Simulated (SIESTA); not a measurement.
**A series of single points on CoIr**

System: CoIr (2 atoms in the cell).
Method: Kohn-Sham DFT of a periodic cell, PBEsol, PseudoDojo 0.4 standard, converted to PSML, spin-polarised (SIESTA 5.4.2).

The 7 runs differ only in the geometry, by an even scaling of the cell at fixed fractional positions. The structure derives from a Materials Project entry.

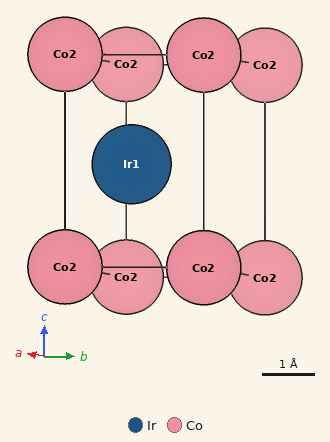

Figure 1. The structure of run 4 (spheres-only view of the cell of the calculation, seen at an oblique angle; atoms are numbered from 1 in the order of the input).

### Input of run 4
```
SystemName                      CoIr
SystemLabel                     CoIr
NumberOfSpecies                 2
NumberOfAtoms                   2
%block ChemicalSpeciesLabel
  1  77 Ir
  2  27 Co
%endblock ChemicalSpeciesLabel

LatticeConstant                 1.0 Ang
%block LatticeVectors
     2.6746398389     0.0000000000     0.0000000000
    -1.3373199195     2.3163060465     0.0000000000
     0.0000000000     0.0000000000     4.1025210000
%endblock LatticeVectors
AtomicCoordinatesFormat         Fractional
%block AtomicCoordinatesAndAtomicSpecies
     0.6666666667     0.3333333333     0.5000000000  1  Ir
     0.0000000000     0.0000000000     0.0000000000  2  Co
%endblock AtomicCoordinatesAndAtomicSpecies

%block kgrid.MonkhorstPack
   11   0   0  0.0
    0  11   0  0.0
    0   0   7  0.0
%endblock kgrid.MonkhorstPack
XC.Functional                   GGA
XC.Authors                      PBEsol
PAO.BasisSize                   DZP
PAO.EnergyShift                 0.003 Ry
Mesh.Cutoff                     800 Ry
Spin                            polarized
%block DM.InitSpin
    1   0.600
    2   2.000
%endblock DM.InitSpin
OccupationFunction              FD
ElectronicTemperature           0.05 eV
MaxSCFIterations                200
SCF.MustConverge                false
SCF.Mixer.Method                Pulay
SCF.Mixer.Weight                0.1
SCF.Mixer.History               10
SCF.DM.Tolerance                5.0e-05
SCF.H.Tolerance                 1.0e-03 eV
WriteForces                     true
Charge.Mulliken                 end
%block PAO.Basis
  Ir 5
  n=5 0 2
    2.799 0.000
  n=6 0 2
    6.762 0.000
  n=5 1 2
    3.326 0.000
  n=6 1 1
    6.762
  n=5 2 2
    5.613 0.000
  Co 5
  n=3 0 2
    2.527 0.000
  n=4 0 2
    7.312 0.000
  n=3 1 2
    2.827 0.000
  n=4 1 1
    7.312
  n=3 2 2
    4.649 0.000
%endblock PAO.Basis
```

Command:
```bash
siesta CoIr.fdf > CoIr.out 2>&1
```

Lattice vectors (Å) and fractional positions of run 4:
```
   2.674640    0.000000    0.000000
  -1.337320    2.316306    0.000000
   0.000000    0.000000    4.102521
Ir  0.666667  0.333333  0.500000
Co  0.000000  0.000000  0.000000
```

Run 3 differs from it as follows:
```diff
-     2.6746398389     0.0000000000     0.0000000000
-    -1.3373199195     2.3163060465     0.0000000000
-     0.0000000000     0.0000000000     4.1025210000
+     2.6566886951     0.0000000000     0.0000000000
+    -1.3283443476     2.3007598999     0.0000000000
+     0.0000000000     0.0000000000     4.0749864724
```

### Results, with one run withheld

| run | volume per atom (Å³) | free energy per atom, from the lowest run given (meV) | pressure (GPa) |
| --- | --- | --- | --- |
| 1 | 11.946 | 27.04 | 15.45 |
| 2 | 12.200 | 8.18 | 8.60 |
| 3 | 12.454 | ? | ? |
| 4 | 12.708 | 0.00 | −3.02 |
| 5 | 12.962 | 8.79 | −7.92 |
| 6 | 13.216 | 25.01 | −12.46 |
| 7 | 13.471 | 47.98 | −16.32 |

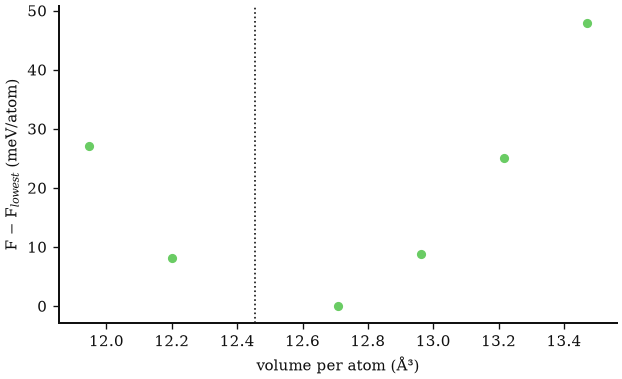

Figure 2. Free energy per atom of the runs given; the dotted line marks run 3.

What should run 3 give?

A cubic polynomial in V^(−2/3) (the Birch–Murnaghan form), fitted to the 6 runs given, misses them by at most 0.02 meV per atom. With x = V^(−2/3) − 0.18341 Å⁻², it reads F = 0.48566 − 2269.5 x + 7.02e+05 x² + 4.6206e+05 x³ (meV per atom). At run 3 it gives −0.50 meV per atom, and the run itself gives −0.55. The slope of the fit gives a pressure −dF/dV of 2.47 GPa there, and the run prints 2.46 GPa. The fit has its minimum at 12.565 Å³ per atom, where V d²F/dV² gives 273 GPa. Cell shape and fractional positions are held, so this is the stiffness under even scaling; the relaxed bulk modulus wasn't computed.

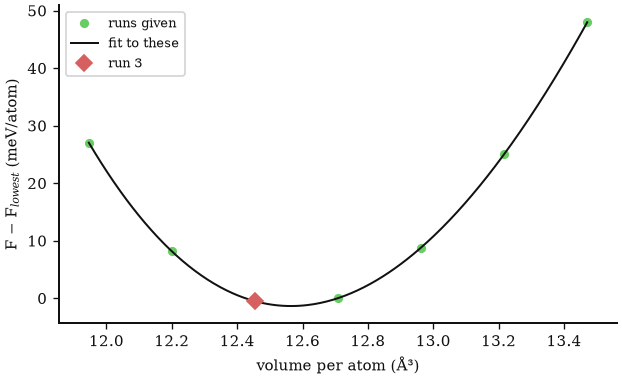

Figure 3. The fit and the withheld run.

### Some lines of the output (run 3)
```
[...]
outcell: Cell volume (Ang**3)        :     24.9080
stepf: Fermi-Dirac step function
siesta: Etot    =     -7277.569023
siesta: FreeEng =     -7277.586791
        iscf     Eharris(eV)        E_KS(eV)     FreeEng(eV)     dDmax    Ef(eV) dHmax(eV)
siesta: E_KS(eV) =            -7287.2187
siesta: E_KS - E_eggbox =     -7287.2187
siesta: Etot    =     -7287.218681
siesta: FreeEng =     -7287.244093
siesta:         Fermi =      -4.061440
siesta: Cell volume =         24.907959 Ang**3
    Orbital volume contribution        =           1.606183 eV
```

Notes on the run: xc_check: WARNING: Pseudopotential generated with GGA PBE functional. Points of doubt noted for this run: mulliken charges of long orbitals; valence orbitals made in semicore potential. Spin–orbit coupling is left out, which matters for Ir. With a small basis of atomic orbitals these values can differ much from converged plane-wave results.

Cost: 7 timed runs behind this (PBEsol single point; inputs of 2 atoms) took 3.8 to 5.2 min of wall time each (median 4.4 min), on one thread of Arm Neoverse N1. Launch command of the longest: `siesta < CoIr.fdf > CoIr.out 2>&1`. The hosts were shared with other jobs.
